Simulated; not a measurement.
# Run report: Al, single-point calculation

System: Al (2 atoms in the cell).
Method: DFT PBEsol, scalar-relativistic, plane waves, PAW, no spin polarisation.

The structure derives from an entry of the Crystallography Open Database. It belongs to a series of runs on one base structure; here: band edges of the strained film's bulk.

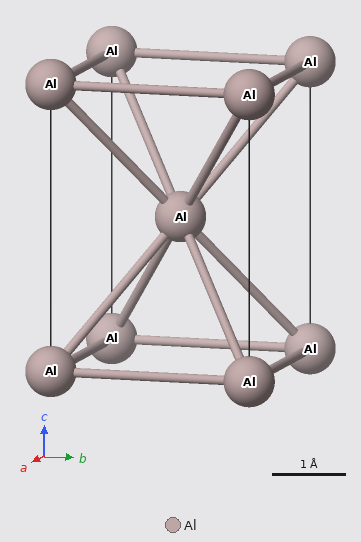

*The structure as given in the input (ball-and-stick view of the reduced cell, seen slightly off an axis). An atom can appear more than once, as a periodic image.*

Near neighbours in the periodic cell (some may lie outside the picture): Al has 12 Al at 2.83 to 2.86 Å.

### The input
```yaml
crystal:
  lattice:
    - [4.0125012804, 0.0, 0.0188709205]
    - [0.0, 4.0125456554, 0.0]
    - [-1.9967995986, 0.0, 2.0062005558]
  atoms:
    - { symbol: Al, position: [0.0, 0.0, 0.0] }
    - { symbol: Al, position: [0.5, 0.5, 0.0] }
basis:
  ecutwfc: 420
kpoints:
  mp_grid: { grid: [9, 9, 17] }
hamiltonian:
  xc: pbesol
scf:
  occupations: { method: gaussian, width: 0.1 }
output:
  forces: true
  stress: true
  eigenvalues: true
```

Hardware: 2 threads of Intel Xeon (Granite Rapids), 32 GiB of memory available, shared host.

Launch command:
```bash
dft run input.yaml --threads 2 --pin off --max-ram 5120MiB --backend cpu --events-out ev --progress --plain --runs-dir out
```

### Log
```
Engine: dft, x86_64-unknown-linux-gnu
Pseudopotentials: kind: paw
Pseudopotential: Al, paw, valence charge 3, recommended cutoff 420 eV (normal), Al.paw
Functional definition: PBEsol
  exchange = pbesol_x
  correlation = pbesol_c
Crystal: 2 atoms, lattice volume = 32.452 Å³
Basis set: ecut = 420 eV, 645 PW (Γ), exchange–correlation on 54×54×40 points (8 copies of the dense FFT grid, shifted against one another)
Bands: 7, of which v1, the nominal top of the filled ones, is band 3 counted from 1 (2 counted from 0)
Symmetry: 8 space group operations
Space group: C2/m (ITA 12), of the structure as read, at distance tolerance 3.2e-5 Å
k-points: 385 of 1377
Non-local potential: Al, projectors of the file, l = 0: 2, l = 1: 2, l = 2: 1
PAW form: soft (Blöchl's): semilocal exchange-correlation on the pseudo side does not see the compensation charge
PAW frozen core: Al, regenerated for the run's functional, and the local potential with it (the file was generated under x = pbe(κ = 0.804, μ = 0.2195149727645171), c = pbe(β = 0.06672455060314922))
PAW one-centre angular grid: Al, 110 points (default); XC on 64 Gauss nodes
Initial density: superposition of atomic densities (neutral atoms: chi_scale 0, normalization atom), corrected by the library's trained network
Initial wavefunctions: pseudopotential atomic-orbital guess
Functional: x = pbesol(κ = 0.804, μ = 0.12345679012345678), c = pbesol(β = 0.046)
SCF iter   1: F=—  HF=-1049.096147 eV  |F-HF|=—  |Δ(HF+E_count)|=         —  Δρ=7.44e-4  dr2=9.16e-5  ethr=1.77e-3  ⟨swp⟩=5.1  Hψ=21463  notcnv=0
preconditioner: auto → none  [metal: Δε(μ)=0.012 eV  Ē_g=9.077 eV  σ=0.100 eV  W_gap=0.07  n_scr=2 (ndim 8)  ℏωp=16.0 eV  f_vac=0.000  D(μ)=0.74/eV (n_scr^D=2)  sad-step TF]
SCF iter   2: F=—  HF=-1049.096243 eV  |F-HF|=—  |Δ(HF+E_count)|=   9.59e-5  Δρ=4.25e-4  dr2=3.32e-5  ethr=1.53e-6  ⟨swp⟩=1.8  Hψ=6227  notcnv=0
SCF iter   3: F=—  HF=-1049.096251 eV  |F-HF|=—  |Δ(HF+E_count)|=   7.50e-6  Δρ=2.82e-5  dr2=2.24e-7  ethr=5.54e-7  ⟨swp⟩=1.0  Hψ=2628  notcnv=0
iter 4 did not close the SCF: its close was put off for the readings that it lacked (scf_convergence_deferred on its scf_iter line)
SCF iter   4: F=-1049.096251 eV  HF=-1049.096251 eV  |F-HF|=7.26e-9  |Δ(HF+E_count)|=   1.17e-7  Δρ=5.86e-6  dr2=1.11e-8  ethr=3.73e-9  ⟨swp⟩=2.4  Hψ=3792  notcnv=0
iter 5 did not close the SCF: its close was put off for the readings that it lacked (scf_convergence_deferred on its scf_iter line)
SCF iter   5: F=-1049.096251 eV  HF=-1049.096251 eV  |F-HF|=1.28e-10  |Δ(HF+E_count)|=   6.36e-9  Δρ=8.07e-7  dr2=1.85e-10  ethr=1.86e-10  ⟨swp⟩=2.0  Hψ=3763  notcnv=0
SCF iter   6: F=-1049.096251 eV  HF=-1049.096251 eV  |F-HF|=6.82e-13  |Δ(HF+E_count)|=  1.15e-10  Δρ=2.57e-8  dr2=1.24e-13  ethr=3.09e-12  ⟨swp⟩=1.4  Hψ=8552  notcnv=0
SCF 1 converged in 6 iterations: F = -1049.096251 eV  dr2 = 1.24e-13
  greatest PAW one-centre occupation: 0.449 electrons in one spin orbital (limit 2), on the Al atom at site 1 (counted from 0), in its partial waves of l = 0
```

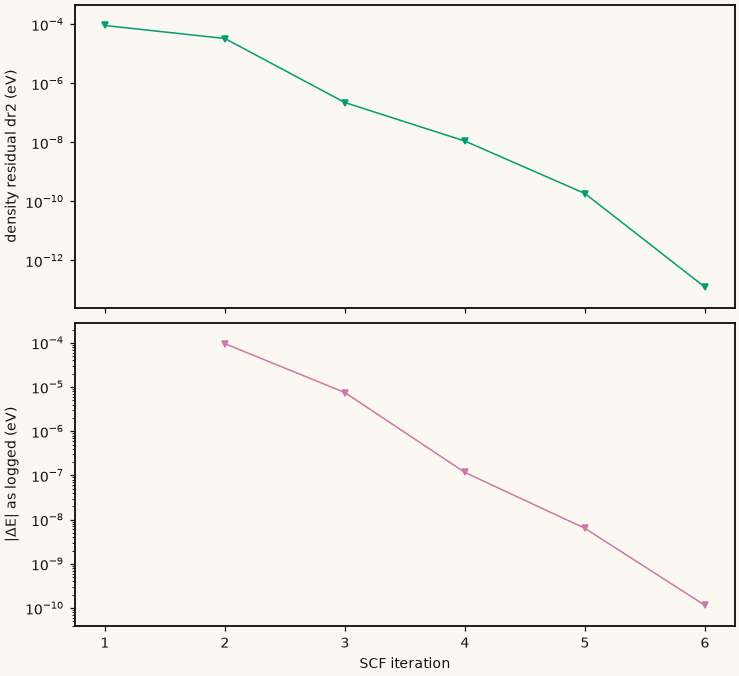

*Convergence of the self-consistent field: density residual dr2 and size of the energy change against the SCF iteration.*

The residual falls at every step.

```
SCF converged after 6 iterations
Free energy (F): -1049.096251 eV
Harris-Foulkes:  -1049.096251 eV  (|F-HF|=6.82e-13)
Internal energy: -1049.092537 eV  (E = F + TS)
E sigma→0 (E₀):  -1049.094394 eV
Entropy (-TS):   -0.003714 eV (-1.857 meV/atom)
Fermi energy:    8.076030 eV
--- Per-component energies (eV) ---
  E_band       = 21.563523
  E_kinetic    = 46.167060
  E_local      = 20.034745  (includes V_loc(G=0)·N_el)
  E_nonlocal   = 20.786783
  E_hartree    = 0.214993
  E_xc         = -79.013449
  E_vxc        = -58.582834  (∫ρ·V_xc dr)
  E_paw        = -909.468922  (= ΣΔE_a)
  E_vpaw       = -7.272214  (= ΣTr[D̂ρ^β])
  E_aug_tail   = -0.000005  (compensation charges beyond the density's cutoff)
  E_ewald      = -147.852021
  E_core_change = 0.038278  (= ΣΔE_core)
  E_smearing   = -0.003714  (= −TS)
  E_closure    = 0.000000  (closes the sum)
  Σ components = -1049.096251   (vs F -1049.096251, Δ=0.00e0)
--- Forces (eV/Å), atoms counted from 1 ---
  atom   1  Al     0.00000000     0.00000000     0.00000000
  atom   2  Al     0.00000000     0.00000000     0.00000000
  max |Σ_I F_I| component: 0.00e0 eV/Å
--- Stress (GPa, compression-positive) ---
        0.147135       0.000000       0.013215
        0.000000      -0.692955       0.000000
        0.013215       0.000000       0.001677
  P = ⅓ Tr σ = -0.1814 GPa (-1.814 kbar)
--- Band table (eV; the first three rows and the last of 385) ---
  k-point 0: bands = ["-3.1784", "5.1281", "6.4773", "13.2731", "13.5237", "13.8667", "17.2316"]
  k-point 1: bands = ["-3.0525", "5.2429", "6.5983", "11.6011", "12.9453", "15.5676", "18.1973"]
  k-point 2: bands = ["-2.6754", "5.5873", "6.9565", "9.9889", "11.5873", "17.8667", "18.1701"]
  k-point 384: bands = ["1.3241", "2.3076", "5.2854", "6.2458", "16.4266", "17.2750", "17.4564"]
```

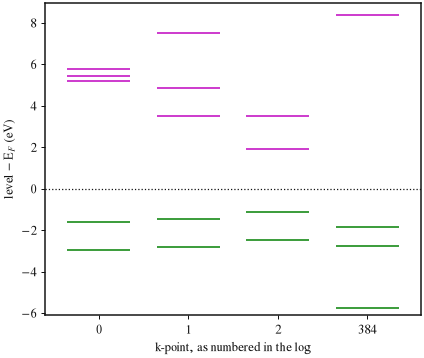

*Kohn–Sham levels near the Fermi level (dotted) at the few k-points that the log prints; levels within 0.02 eV of each other stand side by side.*

The system is metallic on the full mesh.

### Key numbers

```json
{"quantity": "outcome", "value": "converged"}
{"quantity": "space group (tolerance 0.01 Å)", "value": "C2/m (12)"}
{"quantity": "electrons treated", "value": "6"}
{"quantity": "free energy", "value": "−1049.0963 eV"}
{"quantity": "Fermi energy", "value": "8.076 eV"}
{"quantity": "gap on the k-point mesh", "value": "none (metallic)"}
{"quantity": "pressure", "value": "−0.18 GPa"}
{"quantity": "largest force (length of the vector)", "value": "under 0.001 eV/Å"}
{"quantity": "wall time", "value": "1.4 s (CPU time 2.7 s)"}
{"quantity": "peak memory", "value": "0.41 GiB"}
```
